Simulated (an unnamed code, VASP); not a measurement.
# Cross-check of Al16NO23 (Corundum) between VASP and the unnamed code

One calculation is typed for both programs; each brings its own data sets and cutoff. How far apart do they land? The structure shown is the end of the VASP relaxation below.

Main program and level: unnamed code; plane waves, with VASP 6.6.1 beside it; single point at PBEsol.

### 1. Starting point

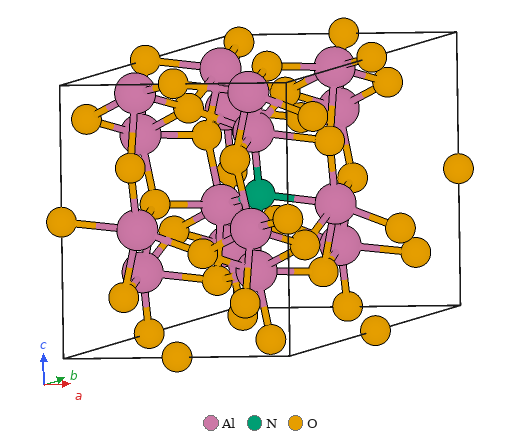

The starting structure, seen from a free direction (aluminium pink, nitrogen teal, oxygen orange). Bonds to atoms that aren't drawn are left out. Some periodic images of atoms are drawn too.

The cell holds 40 atoms: 16 Al, 1 N and 23 O. Cell: a = 7.015 Å, b = 7.015 Å, c = 7.015 Å, α = 85.8°, β = 85.8°, γ = 85.8°. It derives from Al2O3 (Corundum). Nearest the centre at fractional (0.597, 0.250, 0.403): N17 at 0.03 Å, Al13 at 1.90 Å, Al11 at 1.90 Å, Al8 at 1.98 Å, Al4 at 1.99 Å, O26 at 2.57 Å, O23 at 2.57 Å, O32 at 2.65 Å.

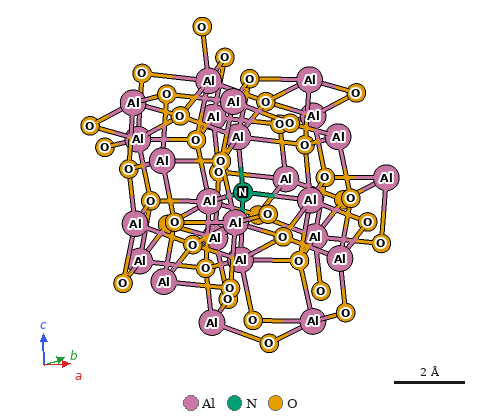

The atoms within 5 Å of the centre.

### 2. VASP: relaxation, PBEsol

This run makes the geometry at which the two programs are then compared.

Lines of VASP's logs that name or quote its potential files are left out.

The input, INCAR:

```
SYSTEM = Al16NO23
PREC = Normal
ENCUT = 400
EDIFF = 1E-05
NELM = 120
ISMEAR = 0
SIGMA = 0.05
LREAL = Auto
ALGO = Fast
GGA = PS
NBANDS = 128
ISPIN = 2
MAGMOM = 0 0 0 0 0 0 0 0.6 0 0 0.6 0 0.6 0 0 0 0.6 0 0 0 0 0 0 0 0 0 0 0 0 0 0 0 0 0 0 0 0 0 0 0
LORBIT = 11
LWAVE = True
LCHARG = .TRUE.
KPAR = 4
NCORE = 2
IBRION = 2
NSW = 50
ISIF = 2
EDIFFG = -0.03
POTIM = 0.4
MAXMIX = 40
ISYM = 0
```

The input, POSCAR:

```
Al16NO23
1.0
   -4.7740184546     -2.7562808399      4.3379423293
    4.7740184546     -2.7562808399      4.3379423293
    0.0000000000      5.5125616797      4.3379423293
Al N O
16 1 23
Direct
    0.8520526700      0.8520526700      0.8520526700
    0.3520526700      0.3520526700      0.8520526700
    0.3520526700      0.8520526700      0.3520526700
    0.8572545400      0.3493026200      0.3498866500
    0.6479473300      0.6479473300      0.6479473300
    0.1479473300      0.1479473300      0.6479473300
    0.1479473300      0.6479473300      0.1479473300
    0.6456709000      0.1542577700      0.1463442700
    0.1479473300      0.1479473300      0.1479473300
    0.6521813300      0.6463892000      0.1467942700
    0.6511319600      0.1447875000      0.6468213700
    0.1479473300      0.6479473300      0.6479473300
    0.3561493800      0.3520407100      0.3533896700
    0.8531342500      0.8625189900      0.3509746400
    0.8520526700      0.3520526700      0.8520526700
    0.3520526700      0.8520526700      0.8520526700
    0.5898582900      0.2540989500      0.4085143100
    0.0970808400      0.7500000000      0.4029191600
    0.0970808400      0.2500000000      0.9029191600
    0.5970808400      0.7500000000      0.9029191600
    0.2575030100      0.4076796100      0.5968463700
    0.7503653200      0.9001681700      0.5976782900
    0.7440895600      0.4069592900      0.1033312400
    0.2500000000      0.9029191600      0.0970808400
    0.4050857900      0.6055563700      0.2519583600
    0.9104235200      0.0962875900      0.2497554400
    0.9029191600      0.5970808400      0.7500000000
    0.4030782200      0.0932609000      0.7461148200
    0.4029191600      0.7500000000      0.5970808400
    0.9041143300      0.2593302000      0.5982368700
    0.9029191600      0.7500000000      0.0970808400
    0.4071546800      0.2496137300      0.1003648300
    0.7474644400      0.5955570700      0.3977029800
    0.2557732300      0.0940468900      0.4070244600
    0.2500000000      0.5970808400      0.9029191600
    0.7500000000      0.0970808400      0.9029191600
    0.6021090900      0.3938074900      0.7500609600
    0.0970808400      0.9029191600      0.7500000000
    0.0970808400      0.4029191600      0.2500000000
    0.5959541700      0.9063552800      0.2557464200
```

The input, KPOINTS:

```
Automatic mesh
0
Gamma
2 2 2
0 0 0
```

Potentials, in the order of the species: Al, N and O (PBE family, release 64).

The run is started by

```bash
mpirun -np 8 vasp_std
```

Numbers of over 12 decimals in the logs are rounded to 6 here.

The program printed:

```text
[banner, memory and clock lines left out]
running    8 mpi-ranks, on    1 nodes
[...]
|                                                                             |
|               ----> ADVICE to this user running VASP <----                  |
|                                                                             |
|     You enforced a specific xc type in the INCAR file but a different       |
|     [... a line on the potential file left out ...]
|     I HOPE YOU KNOW WHAT YOU ARE DOING!                                     |
|                                                                             |

 LDA part: xc-table for (Slater+PW92), standard interpolation
 POSCAR, INCAR and KPOINTS ok, starting setup
[...]
entering main loop
       N       E                     dE             d eps       ncg     rms          rms(c)
DAV:   1     0.814119155350E+03    0.81412E+03   -0.86073E+04  4128   0.115E+03
DAV:   2    -0.286496866517E+03   -0.11006E+04   -0.10768E+04  4904   0.283E+02
[...]
RMM:  15    -0.312434832292E+03   -0.26719E-05   -0.39004E-05  3135   0.148E-02
   1 F= -.31243483E+03 E0= -.31243483E+03  d E =-.312435E+03  mag=     1.0000
[... from here on, the cycles between the ionic steps are left out ...]
   2 F= -.31283374E+03 E0= -.31283374E+03  d E =-.398905E+00  mag=     1.0002
   3 F= -.31284891E+03 E0= -.31284891E+03  d E =-.414078E+00  mag=     1.0001
   4 F= -.31292466E+03 E0= -.31292466E+03  d E =-.757515E-01  mag=     1.0000
   5 F= -.31292775E+03 E0= -.31292775E+03  d E =-.788368E-01  mag=     1.0000
   6 F= -.31294849E+03 E0= -.31294849E+03  d E =-.207441E-01  mag=     1.0000
   7 F= -.31294951E+03 E0= -.31294951E+03  d E =-.217644E-01  mag=     1.0000
   8 F= -.31295388E+03 E0= -.31295388E+03  d E =-.436577E-02  mag=     1.0000
   9 F= -.31295400E+03 E0= -.31295400E+03  d E =-.448800E-02  mag=     1.0000
  10 F= -.31295542E+03 E0= -.31295542E+03  d E =-.141668E-02  mag=     1.0001
  11 F= -.31295545E+03 E0= -.31295545E+03  d E =-.145234E-02  mag=     1.0000
  12 F= -.31295572E+03 E0= -.31295572E+03  d E =-.271204E-03  mag=     1.0000
 trial-energy change:   -0.000271  1 .order   -0.000265   -0.000499   -0.000031
 step:   1.2401(harm=  1.2401)  dis= 0.00127  next Energy=  -312.955718 (dE=-0.266E-03)
 reached required accuracy - stopping structural energy minimisation
 writing wavefunctions
```

From OUTCAR (step 2):

```text
  Total      -10.7812604     -9.8709530    -10.5069140      0.7780200      1.3807637     -2.4182187
  in kB      -50.4356398    -46.1771453    -49.1522245      3.6396426      6.4593282    -11.3126298
  external PRESSURE =     -48.5883365 kB  Pullay stress =       0.0000000 kB

 POSITION                                       TOTAL-FORCE (eV/Angst)
 -----------------------------------------------------------------------------------
     -0.00501      0.00278     11.09376        -0.006117      0.002006      0.001804
      0.01053      2.74655      6.74985         0.001533     -0.004347     -0.001496
      2.38697     -1.38096      6.76073        -0.003160      0.000214      0.000572
     -2.44137     -1.37232      6.75029         0.003256      0.002091     -0.001808
     -0.00274     -0.00052      8.43573         0.001028     -0.004066      0.002854
     -0.01526      2.76012      4.10879        -0.002379      0.002835      0.003072
      2.39332     -1.38132      4.10361        -0.005223      0.001620     -0.007573
     -2.35510     -1.42226      4.11283         0.002495     -0.004061     -0.010555
     -0.01801     -0.02099      1.92651         0.002365     -0.004773      0.000612
     -0.01887     -2.75286      6.26304        -0.004930      0.001536      0.000633
     -2.39111      1.40995      6.29657         0.002856     -0.003232      0.006671
      2.39185      1.37433      6.27022         0.013949      0.002301      0.013839
      0.02890      0.01130      4.56361         0.001770      0.001900     -0.004714
      0.01397     -2.77087      8.93560        -0.003038      0.000362     -0.001653
[...]
-----------------------------------------------------------------------------------
    total drift:                                0.012495      0.000842     -0.020733

  FREE ENERGIE OF THE ION-ELECTRON SYSTEM (eV)
  ---------------------------------------------------
  free  energy   TOTEN  =      -312.9557230301 eV

  energy  without entropy=     -312.9557230301  energy(sigma->0) =     -312.95572303

 reached required accuracy - stopping structural energy minimisation

 magnetization (x)
# of ion       s       p       d       tot
------------------------------------------
    1       -0.000   0.000   0.000   0.000
    2       -0.000   0.000   0.000  -0.000
    3       -0.000  -0.000   0.000  -0.000
    4        0.001   0.003   0.000   0.004
    5       -0.000  -0.000   0.000  -0.000
    6       -0.000   0.000   0.000  -0.000
    7       -0.000   0.000   0.000   0.000
    8        0.001   0.003   0.000   0.004
    9        0.000   0.000   0.000   0.000
   10        0.000   0.001   0.000   0.001
   11       -0.002  -0.002   0.000  -0.003
   12       -0.000   0.000   0.000   0.000
   13       -0.002  -0.002   0.000  -0.003
[...]
--------------------------------------------------
tot          0.018   0.676   0.000   0.694

[... 2 further parts left out ...]
```

(Part 1 of 2 ends here.)

[Lines on the potential files, build, host, timing and source positions are cut from VASP's logs without a mark.]

[Logs are printed without paths, hosts, clocks, repeated set-up lines and the standing remarks that a program may print on its own settings, such as how far it seeks lower states.]

[Hosts, paths, dates, database ids (printed as entryN), source tags and the programs' standing remarks are cut or masked in the printed files.]
